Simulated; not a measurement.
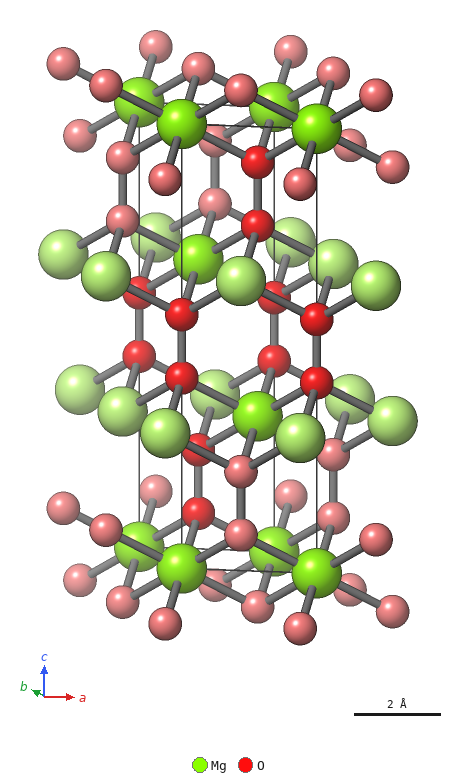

Figure 1. The structure as given in the input (ball-and-stick view of the cell 3 times as large as that of the calculation, set on its symmetry axes, seen slightly off an axis; neighbours outside the cell are drawn fainter). An atom can appear more than once, as a periodic image. Near neighbours in the periodic cell (some may lie outside the picture): Mg has 6 O at 2.11 Å; O has 3 Mg at 2.11 Å and 1 O at 1.49 Å.

MgO$_{2}$: single-point calculation

MgO$_{2}$ (3 atoms in the cell), computed with DFT PBEsol, scalar-relativistic, plane waves, PAW, PAW set soft_1, no spin polarisation.

The structure derives from a Materials Project entry. Figures and captions count atoms from 1; the log counts them from 0 in places.

The input:
```yaml
crystal:
  lattice:
    - [1.604761016, 0.9265092046, 3.4939788749]
    - [-1.604761016, 0.9265092046, 3.4939788749]
    - [0.0, -1.8530184092, 3.4939788749]
  atoms:
    - { symbol: Mg, position: [0.0, 0.0, 0.0] }
    - { symbol: O, position: [0.428786, 0.428786, 0.428786] }
    - { symbol: O, position: [0.571214, 0.571214, 0.571214] }
basis:
  ecutwfc: 520.0
kpoints:
  mp_grid: { grid: [6, 6, 6] }
hamiltonian:
  xc: pbesol
  pseudopotentials: { kind: paw, paw: { folder: soft_1 } }
scf:
  occupations: { method: gaussian, width: 0.1 }
output:
  forces: true
  stress: true
  eigenvalues: true
```

Run on 2 threads of Arm Neoverse N1, 98 GiB of memory available, shared host.

Run as:
```bash
dft run input.yaml --threads 2 --pin off --max-ram 4096MiB --backend cpu --events-out ev --progress --plain --runs-dir out
```

What the program printed:
```
Warning: [file] the record states the generating functional pbe (its physics header spells it `PBE`), which answers neither for hamiltonian.xc's functional nor for the pbesol family's — results may be inconsistent (PPs are generated against a specific XC)
Warning: [file] the record states the generating functional pbe (its physics header spells it `PBE`), which answers neither for hamiltonian.xc's functional nor for the pbesol family's — results may be inconsistent (PPs are generated against a specific XC)
Engine: dft, aarch64-unknown-linux-gnu
Pseudopotentials: kind: paw
Pseudopotential: Mg, paw, valence charge 10, recommended cutoff 420 eV (normal), [file]
Pseudopotential: O, paw, valence charge 6, recommended cutoff 420 eV (normal), [file]
Functional definition: PBEsol
  exchange = pbesol_x
  correlation = pbesol_c
Crystal: 3 atoms, lattice volume = 31.170 Å³
Basis set: ecut = 520 eV, 835 PW (Γ), exchange–correlation on 60×60×60 points (8 copies of the dense FFT grid, shifted against one another)
Bands: 15, of which v1, the nominal top of the filled ones, is band 11 counted from 1 (10 counted from 0)
Symmetry: 12 space group operations
Space group: R-3m (ITA 166), of the structure as read, at distance tolerance 3.1e-5 Å
k-points: 32 of 216
Non-local potential: Mg, projectors of the file, l = 0: 3, l = 1: 2, l = 2: 1
Non-local potential: O, projectors of the file, l = 0: 2, l = 1: 2, l = 2: 1
PAW form: soft (Blöchl's): semilocal exchange-correlation on the pseudo side does not see the compensation charge
PAW frozen core: Mg, regenerated for the run's functional, and the local potential with it (the file was generated under x = pbe(κ = 0.804, μ = 0.2195149727645171), c = pbe(β = 0.06672455060314922))
PAW frozen core: O, regenerated for the run's functional, and the local potential with it (the file was generated under x = pbe(κ = 0.804, μ = 0.2195149727645171), c = pbe(β = 0.06672455060314922))
PAW one-centre angular grid: Mg, 110 points (default); XC on 64 Gauss nodes
PAW one-centre angular grid: O, 110 points (default); XC on 64 Gauss nodes
Initial density: superposition of atomic densities (chi_scale 0.1, normalization cell, long waves kept (reshape's long-wave potential 0.01 eV rms))
Initial wavefunctions: pseudopotential atomic-orbital guess
Functional: x = pbesol(κ = 0.804, μ = 0.12345679012345678), c = pbesol(β = 0.046)
SCF iter   1: F=—  HF=-3034.982683 eV  |F-HF|=—  |Δ(HF+E_count)|=         —  Δρ=1.34e-1  dr2=3.50e0  ethr=3.10e-3  ⟨swp⟩=6.0  Hψ=2835  notcnv=0
preconditioner: auto → none  [insulator: Δε(μ)=2.687 eV  Ē_g=15.788 eV  σ=0.100 eV  W_gap=1.00  n_scr=14 (ndim 8)  ℏωp=24.9 eV  f_vac=0.000  D(μ)=0.00/eV (n_scr^D=0)  ε∞_Penn≈3.5]
SCF iter   2: F=—  HF=-3033.724452 eV  |F-HF|=—  |Δ(HF+E_count)|=    1.26e0  Δρ=5.25e-2  dr2=3.34e-1  ethr=3.10e-3  ⟨swp⟩=3.0  Hψ=1267  notcnv=0
SCF iter   3: F=—  HF=-3033.655689 eV  |F-HF|=—  |Δ(HF+E_count)|=   6.88e-2  Δρ=1.20e-2  dr2=1.53e-2  ethr=1.52e-3  ⟨swp⟩=3.1  Hψ=902  notcnv=0
SCF iter   4: F=—  HF=-3033.658362 eV  |F-HF|=—  |Δ(HF+E_count)|=   2.67e-3  Δρ=9.09e-4  dr2=1.87e-4  ethr=6.95e-5  ⟨swp⟩=2.0  Hψ=1153  notcnv=0
SCF iter   5: F=—  HF=-3033.658504 eV  |F-HF|=—  |Δ(HF+E_count)|=   1.42e-4  Δρ=2.37e-4  dr2=1.20e-5  ethr=8.48e-7  ⟨swp⟩=2.7  Hψ=794  notcnv=0
SCF iter   6: F=—  HF=-3033.658518 eV  |F-HF|=—  |Δ(HF+E_count)|=   1.42e-5  Δρ=2.45e-5  dr2=6.35e-8  ethr=4.55e-10  ⟨swp⟩=5.0  Hψ=2917  notcnv=0
SCF iter   7: F=-3033.658518 eV  HF=-3033.658518 eV  |F-HF|=7.95e-9  |Δ(HF+E_count)|=   2.45e-8  Δρ=7.73e-6  dr2=1.21e-8  ethr=2.89e-10  ⟨swp⟩=2.0  Hψ=1659  notcnv=0
SCF 1 converged in 7 iterations: F = -3033.658518 eV  dr2 = 1.21e-8
  greatest PAW one-centre occupation: 1.000 electrons in one spin orbital (limit 2), on the Mg atom at site 0 (counted from 0), in its partial waves of l = 0
```

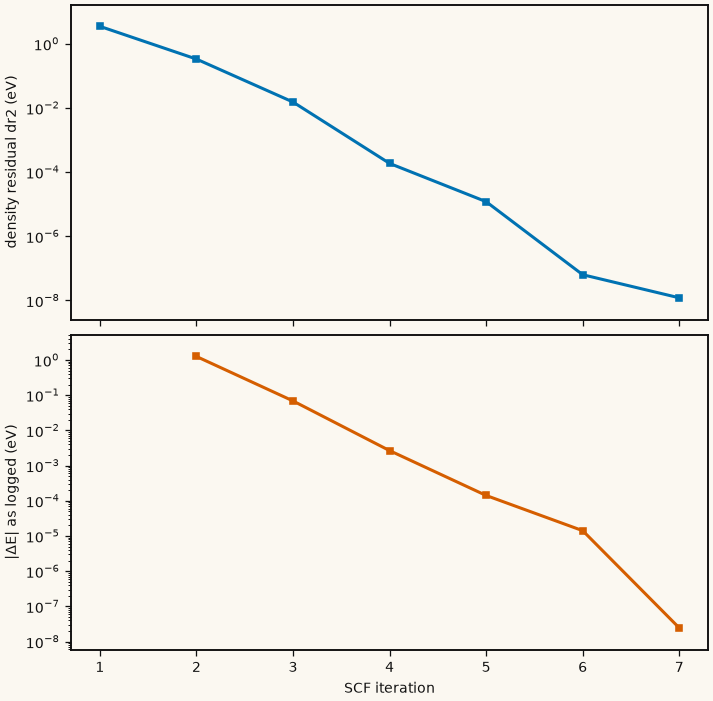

Figure 2. Convergence of the self-consistent field: density residual dr2 and size of the energy change against the SCF iteration. The residual falls at every step.

```
SCF converged after 7 iterations
Free energy (F): -3033.658518 eV
Harris-Foulkes:  -3033.658518 eV  (|F-HF|=7.95e-9)
Internal energy: -3033.658518 eV  (E = F + TS)
E sigma→0 (E₀):  -3033.658518 eV
Fermi energy:    7.367925 eV
--- Per-component energies (eV) ---
  E_band       = -355.914070
  E_kinetic    = 405.782526
  E_local      = -2229.990158  (includes V_loc(G=0)·N_el)
  E_nonlocal   = 300.895005
  E_hartree    = 754.767784
  E_xc         = -167.666343
  E_vxc        = -215.467567  (∫ρ·V_xc dr)
  E_paw        = -602.235413  (= ΣΔE_a)
  E_vpaw       = -126.667077  (= ΣTr[D̂ρ^β])
  E_aug_tail   = 0.000361  (compensation charges beyond the density's cutoff)
  E_ewald      = -1495.341718
  E_core_change = 0.129438  (= ΣΔE_core)
  E_smearing   = -0.000000  (= −TS)
  E_closure    = -0.000000  (closes the sum)
  Σ components = -3033.658518   (vs F -3033.658518, Δ=0.00e0)
--- Forces (eV/Å), atoms counted from 1 ---
  atom   1  Mg     0.00000000     0.00000000     0.00000000
  atom   2  O      0.00000000     0.00000000     0.32986369
  atom   3  O     -0.00000000    -0.00000000    -0.32986369
  max |Σ_I F_I| component: 5.55e-17 eV/Å
--- Stress (GPa, compression-positive) ---
       -3.683834      -0.000000       0.000000
        0.000000      -3.683834       0.000000
        0.000000       0.000000      -7.129445
  P = ⅓ Tr σ = -4.8324 GPa (-48.324 kbar)
--- Band table (eV; the first three rows and the last of 32) ---
  k-point 0: bands = ["-66.8552", "-33.8183", "-33.7879", "-33.7879", "-14.9854", "-8.2215", "-1.4526", "2.9217", "2.9217", "5.4414", "5.4414", "10.7288", "11.0553", "18.2264", "20.0358"]
  k-point 1: bands = ["-66.8547", "-33.8171", "-33.7966", "-33.7897", "-14.8614", "-8.2996", "-1.2583", "2.2083", "2.8339", "5.2763", "5.3241", "10.8775", "11.8492", "18.3202", "18.9988"]
  k-point 2: bands = ["-66.8535", "-33.8160", "-33.8128", "-33.7934", "-14.5999", "-8.4570", "-0.8189", "0.9361", "2.6669", "5.0966", "5.1177", "10.6141", "13.7270", "17.0931", "18.5941"]
  k-point 31: bands = ["-66.8551", "-33.8223", "-33.7880", "-33.7880", "-14.4752", "-9.8679", "1.2982", "2.4005", "2.4005", "6.2494", "6.2494", "8.4833", "11.1297", "15.5410", "20.3209"]
```

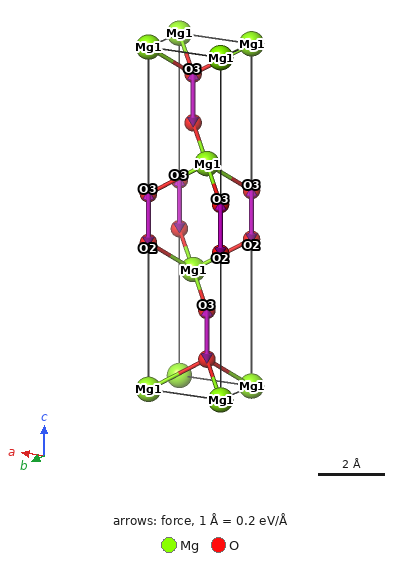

Figure 3. Forces on the atoms as pink arrows (ball-and-stick view of the cell 3 times as large as that of the calculation, set on its symmetry axes, seen at an oblique angle; atoms are numbered from 1 in the order of the input). The largest act on O2, O3 (0.33 eV/Å). The geometry is not a stationary point of this energy.

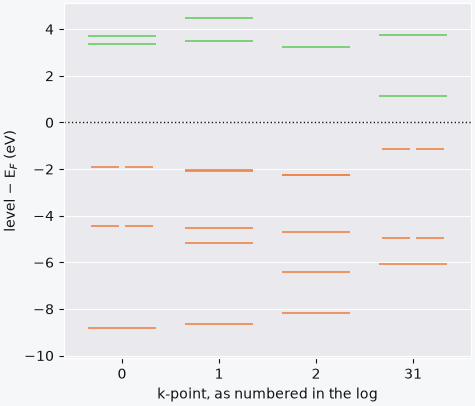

Figure 4. Kohn–Sham levels near the Fermi level (dotted) at the few k-points that the log prints; levels within 0.02 eV of each other stand side by side. Among these points the highest filled and lowest empty levels are 2.23 eV apart, which is the gap on the mesh.

Results in brief:

```json
{"quantity": "outcome", "value": "converged"}
{"quantity": "space group (tolerance 0.01 Å)", "value": "R-3m (166)"}
{"quantity": "electrons treated", "value": "22"}
{"quantity": "free energy", "value": "−3033.6585 eV"}
{"quantity": "Fermi energy", "value": "7.368 eV"}
{"quantity": "gap on the k-point mesh", "value": "2.23 eV"}
{"quantity": "pressure", "value": "−4.83 GPa"}
{"quantity": "largest force (length of the vector)", "value": "0.330 eV/Å"}
{"quantity": "wall time", "value": "1.6 s (CPU time 2.8 s)"}
{"quantity": "peak memory", "value": "0.28 GiB"}
```

Notes:

Warnings of the run: the PAW datasets were made with another functional.
